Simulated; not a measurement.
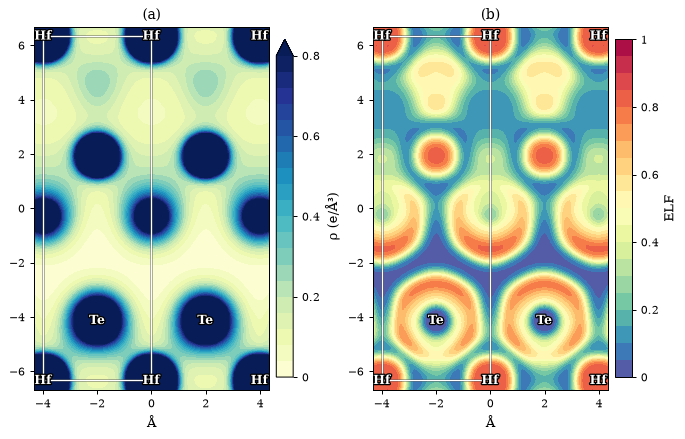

HfTe3. (a) valence charge density (pseudo); (b) ELF on the (101) plane of the conventional cell.

Space group P2₁/m; a structure from a database of computed crystals, not necessarily the ambient phase.

These are results of DFT PBEsol, plane waves, PAW, not measurements.

```
CELL_PARAMETERS angstrom
5.94675 0.00000 0.00000
0.00000 3.98451 0.00000
-1.41911 0.00000 10.32160
ATOMIC_POSITIONS crystal
Hf 0.28726 0.75000 0.15902
Hf 0.71274 0.25000 0.84097
Te 0.43865 0.75000 0.67997
Te 0.56135 0.25000 0.32003
Te 0.76262 0.75000 0.04953
Te 0.23738 0.25000 0.95047
Te 0.90236 0.75000 0.67333
Te 0.09764 0.25000 0.32667
```

What do the fields say about this system?

- Atoms in the plane: Hf and Te.
- Atoms just off the plane (Hf, 0.5 Å away and Te, 0.6 Å away) can leave unmarked features too.
- Between the atoms the lowest density in this plane is 0.02 e/Å³.
- The features right at Hf lie inside the PAW spheres, where the map follows smoothed inner orbitals and isn't to be read closely.

Does the calculation make it a metal, or give it a gap?

It is metallic or semimetallic at this level of theory: no gap opens.

Timing: the run behind this (8 atoms in its input) took 58 s on one thread of Arm Neoverse V1. The host was shared with other jobs. The program was a development build.
